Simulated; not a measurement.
# Al2Ru: single-point calculation

System: Al2Ru (I4/mmm, 3 atoms in the cell).
Method: DFT, PBEsol, plane waves, PAW, no spin polarisation.

The structure derives from a Materials Project entry. Figures and captions count atoms from 1; the log counts them from 0 in places.

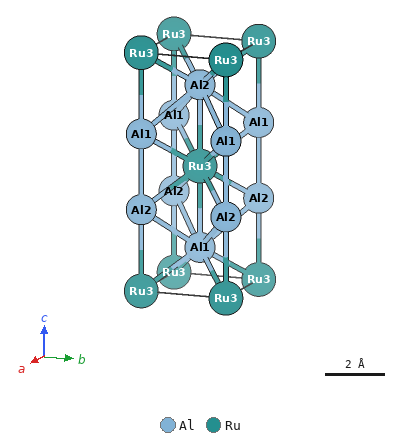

Figure 1. The input geometry (ball-and-stick view of the cell 2 times as large as that of the calculation, set on its symmetry axes, seen slightly off an axis; atoms are numbered from 1 in the order of the input).

Input file
```yaml
crystal:
  lattice:
    - [-1.5623910883, 1.5623910883, 4.2062690227]
    - [1.5623910883, -1.5623910883, 4.2062690227]
    - [1.5623910883, 1.5623910883, -4.2062690227]
  atoms:
    - { symbol: Al, position: [0.6589339486, 0.6589339486, 0.0] }
    - { symbol: Al, position: [0.3410660514, 0.3410660514, 0.0] }
    - { symbol: Ru, position: [0.0, 0.0, 0.0] }
basis:
  ecutwfc: 420
  precision: f64
kpoints:
  mp_grid: { grid: [18, 18, 18] }
hamiltonian:
  xc: pbesol
scf:
  occupations: { method: fermi_dirac, width: 0.15 }
  eigensolver: { kind: davidson }
output:
  forces: true
  eigenvalues: true
  stress: true
```

Launch command:
```bash
dft run input.yaml --threads 1 --pin off --max-ram 3072MiB --backend cpu --events-out ev --progress --plain --runs-dir out
```

Output
```
basis.fft_grid_basis auto: the FFT boxes are laid along the combinations [[1, 0, 1], [0, 1, 1], [0, 0, 1]] of the cell's own vectors, 3.125, 3.125 and 4.751 Å long. The dense box has 24×24×32 points. Along the cell's own vectors, as sized, it would have 32×32×32, 1.78 times as many. Of the 16 symmetry operations that the crystal satisfies within crystal.symmetry.tolerance (time reversal apart; of a slab, those that keep its plane) the dense box along the cell's own vectors carries 16, and the one as laid loses 12 of those. basis.fft_grid_basis: typed keeps the cell's own vectors: state it where this run's energies or levels are differenced outside the engine with another run's, or held beside a run that keeps those vectors.
Engine: dft, x86_64-unknown-linux-gnu
Pseudopotentials: kind: paw
Pseudopotential: Al, paw, valence charge 3, recommended cutoff 420 eV (normal), Al.paw
Pseudopotential: Ru, paw, valence charge 16, recommended cutoff 420 eV (normal), Ru.paw
Functional definition: PBEsol
  exchange = pbesol_x
  correlation = pbesol_c
Crystal: 3 atoms, lattice volume = 41.071 Å³
Basis set: ecut = 420 eV, 795 PW (Γ), FFT grids on a1+a3, a2+a3, a3, exchange–correlation on 48×48×64 points (8 copies of the dense FFT grid, shifted against one another)
Bands: 15, of which v1, the nominal top of the filled ones, is band 11 counted from 1 (10 counted from 0)
Symmetry: 16 space group operations
Space group: I4/mmm (ITA 139), of the structure as read, at distance tolerance 3.5e-5 Å
k-points: 480 of 5832
Non-local potential: Al, projectors of the file, l = 0: 2, l = 1: 2, l = 2: 1
Non-local potential: Ru, projectors of the file, l = 0: 3, l = 1: 2, l = 2: 2, l = 3: 1
PAW form: soft (Blöchl's): semilocal exchange-correlation on the pseudo side does not see the compensation charge
PAW frozen core: Al, regenerated for the run's functional, and the local potential with it (the file was generated under x = pbe(κ = 0.804, μ = 0.2195149727645171), c = pbe(β = 0.06672455060314922))
PAW frozen core: Ru, regenerated for the run's functional, and the local potential with it (the file was generated under x = pbe(κ = 0.804, μ = 0.2195149727645171), c = pbe(β = 0.06672455060314922))
PAW one-centre angular grid: Al, 110 points (default); XC on 64 Gauss nodes
PAW one-centre angular grid: Ru, 590 points (default); XC on 64 Gauss nodes
Initial density: superposition of atomic densities (neutral atoms: chi_scale 0, normalization atom), corrected by the library's trained network
Initial wavefunctions: pseudopotential atomic-orbital guess
Functional: x = pbesol(κ = 0.804, μ = 0.12345679012345678), c = pbesol(β = 0.046)
SCF iter   1: F=—  HF=-6867.592393 eV  |F-HF|=—  |Δ(HF+E_count)|=         —  Δρ=6.99e-3  dr2=2.48e-2  ethr=1.77e-3  ⟨swp⟩=8.3  Hψ=33403  notcnv=0
preconditioner: auto → Kerker (q_TF=auto, 2.459 Å⁻¹)  [metal: Δε(μ)=0.054 eV  Ē_g=7.326 eV  σ=0.150 eV  W_gap=0.09  n_scr=10 (ndim 8)  ℏωp=21.7 eV  f_vac=0.000  D(μ)=0.41/eV (n_scr^D=0)]
SCF iter   2: F=—  HF=-6867.589183 eV  |F-HF|=—  |Δ(HF+E_count)|=   3.21e-3  Δρ=3.09e-3  dr2=5.02e-3  ethr=1.13e-4  ⟨swp⟩=2.5  Hψ=13531  notcnv=0  defer=54
iter 3 solved again at ethr=6.25e-7 eV; its pass at ethr=2.28e-5 eV (dr2=1.38e-4 eV) is discarded
SCF iter   3: F=—  HF=-6867.588521 eV  |F-HF|=—  |Δ(HF+E_count)|=   6.62e-4  Δρ=5.90e-4  dr2=1.40e-4  ethr=6.25e-7  ⟨swp⟩=3.5  Hψ=29747  notcnv=0  defer=5
SCF iter   4: F=—  HF=-6867.588485 eV  |F-HF|=—  |Δ(HF+E_count)|=   3.56e-5  Δρ=1.60e-4  dr2=1.48e-5  ethr=6.25e-7  ⟨swp⟩=2.6  Hψ=13159  notcnv=0  defer=7
SCF iter   5: F=—  HF=-6867.588485 eV  |F-HF|=—  |Δ(HF+E_count)|=   7.52e-7  Δρ=3.84e-5  dr2=9.65e-7  ethr=6.75e-8  ⟨swp⟩=3.4  Hψ=15708  notcnv=0  defer=9
SCF iter   6: F=-6867.588484 eV  HF=-6867.588484 eV  |F-HF|=3.21e-8  |Δ(HF+E_count)|=   1.14e-7  Δρ=7.49e-6  dr2=3.91e-8  ethr=4.38e-9  ⟨swp⟩=3.1  Hψ=13918  notcnv=0  defer=8
the search or the solves at the SCF's close seem to have found levels that the self-consistency loop had missed (the run counts 5). By its estimate they hold under 1e-12 electrons; where the run keeps them, the occupations were computed again with them
SCF 1 converged in 6 iterations: F = -6867.588484 eV  dr2 = 3.91e-8
  Residual-converged pass: ⟨swp⟩=3.7  Hψ=18534  notcnv=0  max |occ|·‖R‖ = 6.7e-6 eV (tolerance 6.7e-6 eV)  dr2=2.87e-8  dr2_onsite=3.89e-10  max |Δocc| = 6.4e-9
  greatest PAW one-centre occupation: 0.999 electrons in one spin orbital (limit 2), on the Ru atom at site 2 (counted from 0), in its partial waves of l = 0
```

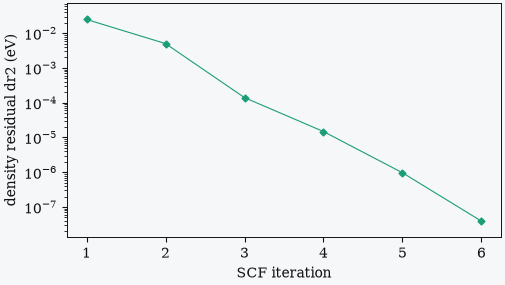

Figure 2. Convergence of the self-consistent field: density residual dr2 against the SCF iteration. The residual falls at every step.

```
SCF converged after 6 iterations
Free energy (F): -6867.588484 eV
Harris-Foulkes:  -6867.588484 eV  (|F-HF|=3.21e-8)
Internal energy: -6867.546762 eV  (E = F + TS)
E sigma→0 (E₀):  -6867.567623 eV
Entropy (-TS):   -0.041722 eV (-13.907 meV/atom)
Fermi energy:    13.943772 eV
--- Per-component energies (eV) ---
  E_band       = -145.088384
  E_kinetic    = 566.866232
  E_local      = -2142.802667  (includes V_loc(G=0)·N_el)
  E_nonlocal   = 366.117884
  E_hartree    = 798.137775
  E_xc         = -271.154432
  E_vxc        = -300.723873  (∫ρ·V_xc dr)
  E_paw        = -4309.910858  (= ΣΔE_a)
  E_vpaw       = -230.830359  (= ΣTr[D̂ρ^β])
  E_aug_tail   = -0.000194  (compensation charges beyond the density's cutoff)
  E_ewald      = -1875.092076
  E_core_change = 0.291574  (= ΣΔE_core)
  E_smearing   = -0.041722  (= −TS)
  E_closure    = 0.000000  (closes the sum)
  Σ components = -6867.588484   (vs F -6867.588484, Δ=0.00e0)
--- Forces (eV/Å), atoms counted from 1 ---
  atom   1  Al     0.00000000     0.00000000     0.00052127
  atom   2  Al     0.00000000     0.00000000    -0.00052127
  atom   3  Ru    -0.00000000     0.00000000    -0.00000000
  max |Σ_I F_I| component: 1.73e-17 eV/Å
--- Stress (GPa, compression-positive) ---
        0.001006       0.000000       0.000000
        0.000000       0.001006      -0.000000
        0.000000      -0.000000       0.000329
  P = ⅓ Tr σ = 0.0008 GPa (0.008 kbar)
--- Band table (eV; the first three rows and the last of 480) ---
  k-point 0: bands = ["-58.4536", "-28.4977", "-28.4977", "-28.4313", "3.1105", "8.6082", "10.2186", "12.0383", "12.0383", "12.1084", "13.0803", "16.4824", "18.6704", "20.0925", "20.0925"]
  k-point 1: bands = ["-58.4531", "-28.5015", "-28.5013", "-28.4305", "3.2120", "8.6964", "10.2630", "11.5142", "11.9011", "12.7083", "12.9474", "16.4601", "18.2877", "19.5634", "19.9155"]
  k-point 2: bands = ["-58.4516", "-28.5124", "-28.5114", "-28.4282", "3.5131", "8.9501", "10.3973", "11.0583", "11.5318", "12.5670", "13.3662", "16.4142", "17.7366", "18.6016", "19.5681"]
  k-point 479: bands = ["-58.4536", "-28.4978", "-28.4978", "-28.4338", "4.9669", "5.5931", "10.0534", "11.4243", "12.4856", "12.4856", "13.1070", "17.1405", "17.1405", "20.3205", "20.5933"]
```

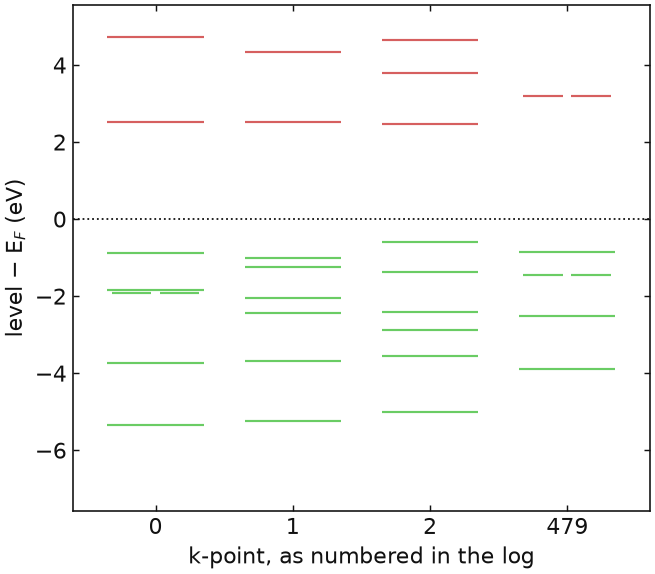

Figure 3. Kohn–Sham levels near the Fermi level (dotted) at the few k-points that the log prints; levels within 0.02 eV of each other stand side by side. The system is metallic on the full mesh.

Results in brief

```csv
quantity,value
outcome,converged
space group (tolerance 0.01 Å),I4/mmm (139)
electrons treated,22
free energy,−6867.5885 eV
Fermi energy,13.944 eV
gap on the k-point mesh,none (metallic)
pressure,0.00 GPa
largest force (length of the vector),0.001 eV/Å
hardware,"1 thread of AMD EPYC (Zen 3), 32 GiB of memory available, shared host"
wall time,18 s
peak memory,0.48 GiB
```

Remarks

Settings chosen away from the usual ones: scf.eigensolver.kind set to davidson; basis.precision set to f64. Results for this metal are sensitive to the k-point mesh.
